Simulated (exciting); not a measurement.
Consider CaS (Oldhamite), space group Fm-3m.

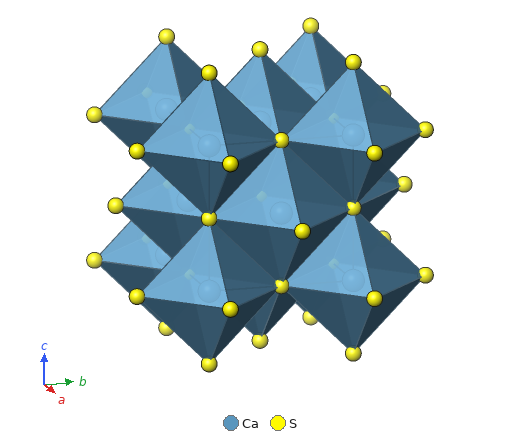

The structure (calcium blue, sulfur yellow). Some periodic images of atoms are drawn too.

```xyz
2
Lattice="0.0000 2.8430 2.8430 2.8430 0.0000 2.8430 2.8430 2.8430 0.0000" Properties=species:S:1:pos:R:3 pbc="T T T"
Ca    0.0000    0.0000    0.0000
S     2.8430    2.8430    2.8430
```

Absorber: atom 1, with 6 S at 2.84 Å (octahedral, site symmetry m-3m). Method: exciting, all-electron LAPW+lo, LDA, exchange and screened direct term (singlet BSE), 5×5×5 shifted k points, 23 conduction bands, |G+q| up to 3 bohr⁻¹, full RPA screening with nempty = 45, Lorentzian half width 0.45 eV.

The database entry behind the starting cell differs from later determinations by our own check (0.1 to 0.3 % short, probably kX units), so it need not match the best structure at ambient conditions.

Q: Predict the Ca K near-edge structure at this level.

Bound core exciton? No bright one: the first bright state (over 5 % of the brightest) lies at 1.16 eV from the Kohn–Sham onset and at 1.08 eV from the lowest bare transition of its own mesh; weaker or dark states reach down to -3.74 eV. Maxima (height): 3.6 eV (0.95), 6.2 eV (1.00), 10.4 eV (0.57), 11.3 eV (0.57), 13.0 eV (0.50), 14.9 eV (0.60) and 20.1 eV (0.67).

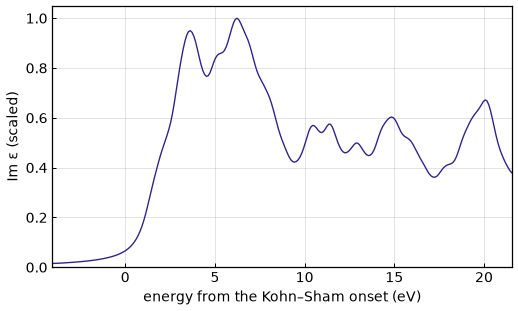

Energy from the Kohn–Sham onset, core level to the lowest empty state found on the meshes used; Im ε in relative units.

A mesh of 125 points doesn't converge binding energies. The kernel cutoff is low for a compact core orbital, so the effect of exchange is a lower bound. The zero comes from the unshifted 4×4×4 ground-state mesh; it is exact only where the band minimum lies on that mesh. The Kohn–Sham onset, 3932 eV, is no photon energy (tabulated edge of the element: 4038.5 eV): the scale needs a rigid shift. No quasiparticle correction widens the gap or stretches the bands. Quadrupole transitions, which feed the pre-edge, are left out. Vibrations and energy-dependent lifetimes are left out. The structure is a published determination, not relaxed.

Measured cost of this study's runs, whether or not they are used above (exciting, LDA, LAPW, CaS, 2 atoms), all on 2 MPI ranks of Arm Neoverse V1, shared host:

| run | k-mesh | empty bands | runs | wall time |
| --- | --- | --- | --- | --- |
| SCF | 4×4×4 | – | 2 | 10 to 12 s each |
| core-level BSE | 5×5×5 | 23 | 1 | 34 min |

Each time is that of one step. Some steps read the files of earlier runs, which need not all be listed here.

[Banner, clock and machine lines of the logs are left out without a mark of their own.]

[Logs are printed without paths, hosts, clocks, repeated set-up lines and the standing remarks that a program may print on its own settings, such as how far it seeks lower states.]

[Hosts, paths, dates, database ids (printed as entryN), source tags and the programs' standing remarks are cut or masked in the printed files.]
